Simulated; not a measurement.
# GeH3(NHEt) (C2H9GeN): one molecule under many settings

How do the results and run time of GeH3(NHEt) (C2H9GeN) respond when the settings are drawn wide?

Program: an electronic-structure code, Gaussian basis. Level of theory: the settings change from run to run. These are calculated values, not measurements.

## 1. The geometry

The structure was relaxed beforehand with r2SCAN-D4/def2-SVP.

13 atoms, charge 0, spin multiplicity 1.

Atoms are counted from 1 here; the program's logs count them from 0.

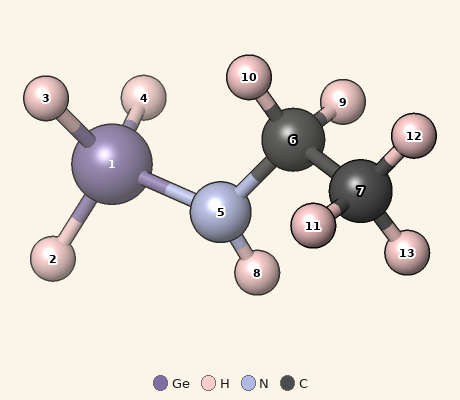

The structure; germanium purple, hydrogen pink, nitrogen light blue, carbon dark grey; atoms are numbered from 1 in the order of the file.

As a file:

```xyz
13
C2H9GeN
Ge    0.26615    1.79708    1.19092
H     0.37315    1.80475    2.72178
H     1.57569    2.26319    0.53676
H    -0.87007    2.75468    0.74961
N     0.00967    0.04618    0.68889
C    -0.16738   -0.28025   -0.71920
C    -0.02212   -1.77615   -0.96101
H    -0.66671   -0.44421    1.27374
H    -1.14233    0.06401   -1.13299
H     0.60857    0.25904   -1.29373
H     0.95859   -2.13023   -0.60707
H    -0.12319   -2.01905   -2.03063
H    -0.79999   -2.33906   -0.41707
```

## 2. revPBE/def2-mTZVP

Set apart from the defaults: unrestricted orbitals, a grid of angular degree 11, a point charge of 2.00 e beside it.

Contents of in.yaml:

```yaml
crystal:
  periodic: [false, false, false]
  atoms:
    - {symbol: Ge, position_ang: [0.266145, 1.797079, 1.190918]}
    - {symbol: H, position_ang: [0.373148, 1.804747, 2.721782]}
    - {symbol: H, position_ang: [1.575687, 2.263190, 0.536757]}
    - {symbol: H, position_ang: [-0.870072, 2.754675, 0.749612]}
    - {symbol: N, position_ang: [0.009668, 0.046184, 0.688889]}
    - {symbol: C, position_ang: [-0.167381, -0.280247, -0.719196]}
    - {symbol: C, position_ang: [-0.022122, -1.776148, -0.961011]}
    - {symbol: H, position_ang: [-0.666715, -0.444211, 1.273740]}
    - {symbol: H, position_ang: [-1.142331, 0.064012, -1.132995]}
    - {symbol: H, position_ang: [0.608568, 0.259036, -1.293730]}
    - {symbol: H, position_ang: [0.958587, -2.130229, -0.607067]}
    - {symbol: H, position_ang: [-0.123194, -2.019046, -2.030626]}
    - {symbol: H, position_ang: [-0.799987, -2.339062, -0.417073]}
basis:
  gaussian: {orbitals: def2-mTZVP, final_grid: {core_spheres: 5, valence_spheres: 4, degree: 11}, point_charges: [{charge: 2.00, position_ang: [5.102, -0.320, -0.459]}]}
magnetization: {spin_polarized: true, initial_magnetization: 0}
hamiltonian: {xc: {name: revPBE}}
output: {forces: true}
```

On the command line:

```console
$ dft run in.yaml --threads 4 --pin off --events-out ev --progress --plain --max-ram 3916MiB
```

Log:

```text
Functional definition: revPBE
  name "revPBE"
  cite "Zhang & Yang, Phys. Rev. Lett. 80, 890 (1998) doi:10.1103/PhysRevLett.80.890"
  cite "Perdew, Burke & Ernzerhof, Phys. Rev. Lett. 77, 3865 (1996) doi:10.1103/PhysRevLett.77.3865"
  parameter kappa = 1.245
  parameter beta = 0.06672455060314922
  exchange = pbe_x(kappa = kappa, mu = beta*pi^2/3)
  correlation = pbe_c(beta = beta)
1245 factors; their error is unknown
mean field evaluation 1: about -60209.6042 eV, gradient 6.0e1 eV
mean field evaluation 2: about -60126.5876 eV, gradient 1.3e2 eV
mean field evaluation 4: about -60224.0619 eV, gradient 1.3e1 eV
mean field evaluation 8: about -60224.7636 eV, gradient 5.7e-1 eV
mean field evaluation 16: about -60224.7012 eV, gradient 2.7e-3 eV
mean field -60224.70118260 eV, -2213.2169466918 hartree, gradient 1.6e-5 eV, S^2 0.000000; 0 other end points of the search recorded, 0 dependent functions left out
the calculation of the forces begins
reference -60224.70121597 eV, -2213.2169479181 hartree; 30, 30 occupied and 90, 90 virtual orbitals, 1245 factors
Total energy: -60224.70121597 eV, -2213.2169479181 hartree
Atom 0 at     0.266145     1.797079     1.190918 Å, force    -0.853342     0.718083     0.416349 eV/Å
Atom 1 at     0.373148     1.804747     2.721782 Å, force     0.165062    -0.020184     0.191098 eV/Å
Atom 2 at     1.575687     2.263190     0.536757 Å, force     0.575935    -0.006122    -0.257914 eV/Å
Atom 3 at    -0.870072     2.754675     0.749612 Å, force     0.095893     0.064188    -0.107054 eV/Å
Atom 4 at     0.009668     0.046184     0.688889 Å, force     0.576272    -0.548918     0.242453 eV/Å
Atom 5 at    -0.167381    -0.280247    -0.719196 Å, force    -0.364422    -0.019820    -0.475543 eV/Å
Atom 6 at    -0.022122    -1.776148    -0.961011 Å, force    -0.178516    -0.033272    -0.310387 eV/Å
Atom 7 at    -0.666715    -0.444211     1.273740 Å, force    -0.153375    -0.060398     0.005182 eV/Å
Atom 8 at    -1.142331     0.064012    -1.132995 Å, force     0.141816    -0.004635     0.039239 eV/Å
Atom 9 at     0.608568     0.259036    -1.293730 Å, force    -0.006858     0.149314    -0.018175 eV/Å
Atom 10 at     0.958587    -2.130229    -0.607067 Å, force     0.167661    -0.166263     0.073109 eV/Å
Atom 11 at    -0.123194    -2.019046    -2.030626 Å, force    -0.024665    -0.052479     0.112010 eV/Å
Atom 12 at    -0.799987    -2.339062    -0.417073 Å, force     0.110110    -0.062338     0.016365 eV/Å
Dipole moment:    -0.694151    -0.010490     0.049810 e Å
```

Wall time 0.76 s (4 threads of Intel Xeon 6975P-C, shared host).

Largest force 1.190 eV/Å, dipole 3.34 D, ⟨S²⟩ 0.000.

## 3. revPBE0/aug-cc-pVDZ

in.yaml, as its differences from that of step 2:

```diff
@@ -17,5 +17,5 @@
 basis:
-  gaussian: {orbitals: def2-mTZVP, final_grid: {core_spheres: 5, valence_spheres: 4, degree: 11}, point_charges: [{charge: 2.00, position_ang: [5.102, -0.320, -0.459]}]}
-magnetization: {spin_polarized: true, initial_magnetization: 0}
-hamiltonian: {xc: {name: revPBE}}
+  gaussian: {orbitals: aug-cc-pVDZ}
+hamiltonian: {xc: {name: revPBE0}}
+scf: {omitted_lower_state_checks: [starts]}
 output: {forces: true}
```

Launched as before.

Log:

```text
Functional definition: revPBE0
  name "revPBE0"
  cite "Zhang & Yang, Phys. Rev. Lett. 80, 890 (1998) doi:10.1103/PhysRevLett.80.890"
  cite "Adamo & Barone, J. Chem. Phys. 110, 6158 (1999) doi:10.1063/1.478522"
  cite "Perdew, Burke & Ernzerhof, Phys. Rev. Lett. 77, 3865 (1996) doi:10.1103/PhysRevLett.77.3865"
  parameter a = 0.25
  parameter kappa = 1.245
  parameter beta = 0.06672455060314922
  exchange = (1 - a)*pbe_x(kappa = kappa, mu = beta*pi^2/3) + a*exact_x
  correlation = pbe_c(beta = beta)
these checks for a lower state are left out or cut short: starts
1869 factors; integrals over basis functions are off by at most 8.3e-4 eV
mean field evaluation 1: about -60212.4852 eV, gradient 6.8e1 eV
mean field evaluation 2: about -60191.6303 eV, gradient 1.1e2 eV
mean field evaluation 4: about -60222.9443 eV, gradient 7.4e0 eV
mean field evaluation 8: about -60223.0705 eV, gradient 7.4e-2 eV
mean field -60223.07051026 eV, -2213.1570205887 hartree, gradient 3.5e-5 eV, S^2 0.000000; 0 other end points of the search recorded, 0 dependent functions left out
the calculation of the forces begins
reference -60223.07059735 eV, -2213.1570237894 hartree; 30, 30 occupied and 156, 156 virtual orbitals, 1869 factors
Total energy: -60223.07059735 eV, -2213.1570237894 hartree
Atom 0 at     0.266145     1.797079     1.190918 Å, force     0.006363     0.311210     0.078395 eV/Å
Atom 1 at     0.373148     1.804747     2.721782 Å, force     0.008549     0.007453     0.107511 eV/Å
Atom 2 at     1.575687     2.263190     0.536757 Å, force     0.086432     0.034433    -0.044538 eV/Å
Atom 3 at    -0.870072     2.754675     0.749612 Å, force    -0.055320     0.032614    -0.026931 eV/Å
Atom 4 at     0.009668     0.046184     0.688889 Å, force    -0.143328    -0.429069     0.122766 eV/Å
Atom 5 at    -0.167381    -0.280247    -0.719196 Å, force    -0.078911     0.149949    -0.273839 eV/Å
Atom 6 at    -0.022122    -1.776148    -0.961011 Å, force     0.013120    -0.187065     0.010418 eV/Å
Atom 7 at    -0.666715    -0.444211     1.273740 Å, force     0.111397     0.103365    -0.124435 eV/Å
Atom 8 at    -1.142331     0.064012    -1.132995 Å, force     0.128371    -0.052456     0.096166 eV/Å
Atom 9 at     0.608568     0.259036    -1.293730 Å, force    -0.067004    -0.076994     0.084932 eV/Å
Atom 10 at     0.958587    -2.130229    -0.607067 Å, force    -0.075985     0.023606    -0.048409 eV/Å
Atom 11 at    -0.123194    -2.019046    -2.030626 Å, force     0.007342     0.038358     0.067796 eV/Å
Atom 12 at    -0.799987    -2.339062    -0.417073 Å, force     0.058974     0.044596    -0.049832 eV/Å
Dipole moment:    -0.151171    -0.057350    -0.052907 e Å
Checks for a lower state left out: starts
```

Run time: 3.2 s. Hardware: 4 threads of Intel Xeon 6975P-C, shared host; peak memory 0.62 GiB.

Largest force 0.469 eV/Å, dipole 0.82 D.

## 4. wB97/6-31G*

Options: multiplicity 3, restricted open-shell orbitals, atoms shaken by 0.15 Å, finite nuclei.

Contents of in.yaml:

```yaml
crystal:
  periodic: [false, false, false]
  atoms:
    - {symbol: Ge, position_ang: [0.204658, 1.827836, 1.178288]}
    - {symbol: H, position_ang: [0.429163, 1.867044, 2.298012]}
    - {symbol: H, position_ang: [1.641282, 1.954242, 0.753577]}
    - {symbol: H, position_ang: [-0.803868, 2.767407, 0.625289]}
    - {symbol: N, position_ang: [0.072271, -0.196248, 0.575138]}
    - {symbol: C, position_ang: [-0.198472, -0.188452, -0.679557]}
    - {symbol: C, position_ang: [0.081343, -1.617064, -1.010146]}
    - {symbol: H, position_ang: [-0.426358, -0.235215, 1.230334]}
    - {symbol: H, position_ang: [-0.855553, -0.130668, -1.018871]}
    - {symbol: H, position_ang: [0.584963, 0.367422, -1.307236]}
    - {symbol: H, position_ang: [1.063393, -2.193740, -0.513947]}
    - {symbol: H, position_ang: [-0.006049, -1.925265, -2.107776]}
    - {symbol: H, position_ang: [-0.824584, -2.354627, -0.328519]}
basis:
  gaussian: {orbitals: "6-31G*", nuclear_model: gaussian}
magnetization: {spin_polarized: false, initial_magnetization: 2}
hamiltonian: {xc: {name: wB97}}
scf: {omitted_lower_state_checks: [starts]}
```

Launched as before.

Log:

```text
Functional definition: wB97
  name "wB97"
  cite "Chai & Head-Gordon, J. Chem. Phys. 128, 084106 (2008) doi:10.1063/1.2834918"
  cite "Becke, J. Chem. Phys. 107, 8554 (1997) doi:10.1063/1.475007"
  parameter omega = 0.4/bohr
  parameter cx1 = 1.13116
  parameter cx2 = -2.74915
  parameter cx3 = 12.0900
  parameter cx4 = -5.71642
  parameter css1 = -2.55352
  parameter css2 = 11.8926
  parameter css3 = -26.9452
  parameter css4 = 17.0927
  parameter cos1 = 3.99051
  parameter cos2 = -17.0066
  parameter cos3 = 1.07292
  parameter cos4 = 8.88211
  # The coefficients of nought are those of the uniform gas.
  exchange = spin_sum(e_x_unif_sr(omega)*poly(b97_u_x, 1, cx1, cx2, cx3, cx4)) + exact_x_lr(omega)
  correlation = spin_sum(e_c_pw_same_spin*poly(b97_u_same, 1, css1, css2, css3, css4))
      + integral(e_c_pw_opposite_spin*poly(b97_u_opposite, 1, cos1, cos2, cos3, cos4))
these checks for a lower state are left out or cut short: starts
1281 factors; their error is unknown
393 factors; integrals over basis functions are off by at most 1.8e-5 eV
mean field evaluation 1: about -60204.2135 eV, gradient 3.5e1 eV
mean field evaluation 2: about -60204.7586 eV, gradient 3.5e1 eV
mean field evaluation 4: about -60207.6799 eV, gradient 2.7e0 eV
mean field evaluation 8: about -60207.7302 eV, gradient 3.0e-1 eV
mean field evaluation 16: about -60207.6707 eV, gradient 1.4e-3 eV
mean field -60207.67067348 eV, -2212.5910870255 hartree, gradient 6.3e-5 eV, S^2 2.000000; 0 other end points of the search recorded, 0 dependent functions left out
reference -60207.67066783 eV, -2212.5910868179 hartree; 31, 29 occupied and 67, 69 virtual orbitals, 1281 factors
Total energy: -60207.67066783 eV, -2212.5910868179 hartree
Checks for a lower state left out: starts
```

Run time: 7 s. Hardware: 4 threads of Intel Xeon 6975P-C, shared host.

## 5. PBE0-DH/def2-mTZVPP

Set apart from the defaults: charge -1, multiplicity 2, atoms shaken by 0.08 Å.

Contents of in.yaml:

```yaml
crystal:
  periodic: [false, false, false]
  atoms:
    - {symbol: Ge, position_ang: [0.340536, 1.766811, 1.178101]}
    - {symbol: H, position_ang: [0.245320, 1.858486, 2.678726]}
    - {symbol: H, position_ang: [1.520927, 2.142347, 0.588451]}
    - {symbol: H, position_ang: [-0.937026, 2.714198, 0.777796]}
    - {symbol: N, position_ang: [0.033751, 0.012656, 0.640525]}
    - {symbol: C, position_ang: [-0.034844, -0.364327, -0.622028]}
    - {symbol: C, position_ang: [0.074343, -1.926871, -1.028312]}
    - {symbol: H, position_ang: [-0.558612, -0.474943, 1.213205]}
    - {symbol: H, position_ang: [-1.105031, 0.028474, -1.116691]}
    - {symbol: H, position_ang: [0.545785, 0.417797, -1.146461]}
    - {symbol: H, position_ang: [0.981414, -2.129197, -0.453654]}
    - {symbol: H, position_ang: [-0.117110, -1.897774, -1.945097]}
    - {symbol: H, position_ang: [-0.819088, -2.347898, -0.392497]}
basis:
  gaussian: {orbitals: def2-mTZVPP}
total_charge: -1
magnetization: {spin_polarized: true, initial_magnetization: 1}
hamiltonian: {xc: {name: PBE0-DH}}
scf: {omitted_lower_state_checks: [starts]}
output: {forces: true}
```

The command is unchanged.

Log:

```text
Functional definition: PBE0-DH
  name "PBE0-DH"
  cite "Brémond & Adamo, J. Chem. Phys. 135, 024106 (2011) doi:10.1063/1.3604569"
  cite "Perdew, Burke & Ernzerhof, Phys. Rev. Lett. 77, 3865 (1996) doi:10.1103/PhysRevLett.77.3865"
  parameter a = 1/2
  parameter c = 1/8
  exchange = (1 - a)*pbe_x + a*exact_x
  correlation = (1 - c)*pbe_c + c*(mp2_os + mp2_ss)
these checks for a lower state are left out or cut short: starts
1337 factors; integrals over basis functions are off by at most 1.3e-3 eV
mean field evaluation 1: about -60205.0161 eV, gradient 2.4e1 eV
mean field evaluation 2: about -60205.0189 eV, gradient 2.4e1 eV
mean field evaluation 4: about -60207.2385 eV, gradient 3.3e0 eV
mean field evaluation 8: about -60207.2959 eV, gradient 1.1e-1 eV
mean field evaluation 16: about -60207.2963 eV, gradient 5.1e-4 eV
mean field -60207.29633459 eV, -2212.5773303250 hartree, gradient 8.4e-6 eV, S^2 0.753616; 0 other end points of the search recorded, 0 dependent functions left out
12 core orbitals not correlated: weight in the atoms' cores, before any rotation towards them, 1.000 or more for the frozen orbitals, at most 0.000 for the correlated occupied ones
reference -60207.29635583 eV, -2212.5773311056 hartree; 19, 18 occupied and 112, 113 virtual orbitals, 1337 factors
second order -25.09515991 eV of doubles, -0.00000000 eV of singles
the calculation of the forces begins
Total energy: -60210.43325082 eV, -2212.6926098702 hartree
Atom 0 at     0.340536     1.766811     1.178101 Å, force    -4.481601     2.371528     1.827224 eV/Å
Atom 1 at     0.245320     1.858486     2.678726 Å, force     0.203334    -0.508087     0.549435 eV/Å
Atom 2 at     1.520927     2.142347     0.588451 Å, force     3.373805     0.885905    -1.875823 eV/Å
Atom 3 at    -0.937026     2.714198     0.777796 Å, force     1.053513    -0.669256    -0.058848 eV/Å
Atom 4 at     0.033751     0.012656     0.640525 Å, force     2.214607    -0.674862     2.598978 eV/Å
Atom 5 at    -0.034844    -0.364327    -0.622028 Å, force    -3.588619     0.813093    -5.379819 eV/Å
Atom 6 at     0.074343    -1.926871    -1.028312 Å, force    -0.562595     2.993312    11.275697 eV/Å
Atom 7 at    -0.558612    -0.474943     1.213205 Å, force    -1.882168    -1.273678     1.972645 eV/Å
Atom 8 at    -1.105031     0.028474    -1.116691 Å, force     1.467783    -1.212335     0.613667 eV/Å
Atom 9 at     0.545785     0.417797    -1.146461 Å, force     0.917526    -1.141849    -0.674565 eV/Å
Atom 10 at     0.981414    -2.129197    -0.453654 Å, force     0.242961    -1.044454    -1.242378 eV/Å
Atom 11 at    -0.117110    -1.897774    -1.945097 Å, force    -0.698658    -0.947244    -8.096005 eV/Å
Atom 12 at    -0.819088    -2.347898    -0.392497 Å, force     1.740114     0.407927    -1.510208 eV/Å
Dipole moment:    -0.008773    -0.790349    -0.342133 e Å
Checks for a lower state left out: starts
```

Wall time 7.5 s (4 threads of Intel Xeon 6975P-C, shared host); peak memory 0.88 GiB.

Largest force 11.680 eV/Å, ⟨S²⟩ 0.754.

## 6. All runs side by side

```
              level  charge  multiplicity               geometry  functions  energy (eV)    time
  revPBE/def2-mTZVP       0             1  relaxed, point charge        120   -60224.701  0.76 s
revPBE0/aug-cc-pVDZ       0             1                relaxed        186   -60223.071   3.2 s
        wB97/6-31G*       0             3                 shaken         98   -60207.671     7 s
PBE0-DH/def2-mTZVPP      -1             2                 shaken        143   -60210.433   7.5 s
```

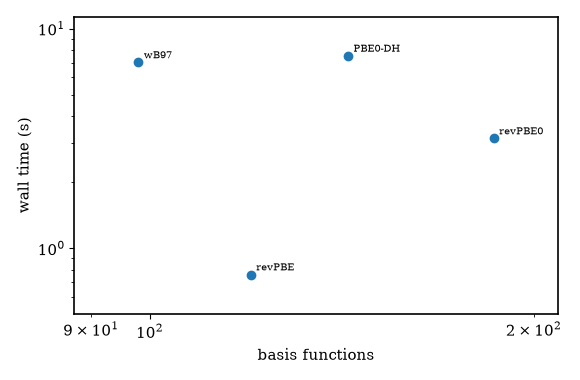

Wall time against the number of basis functions (shared host).

## 7. What came out

| quantity | value |
| --- | --- |
| runs | 4 |
| quickest | revPBE/def2-mTZVP, 0.76 s |
| slowest | PBE0-DH/def2-mTZVPP, 7.5 s |

What this shows: The runs differ in state or geometry as well as level, so their energies can't be set against each other. Run time spans a factor of 10, from revPBE/def2-mTZVP to PBE0-DH/def2-mTZVPP. The jobs differ in tasks and options as well as level. At the r2SCAN-D4/def2-SVP geometry and in the same state, the sound runs without point charges leave forces up to 0.47 eV/Å (revPBE0/aug-cc-pVDZ).
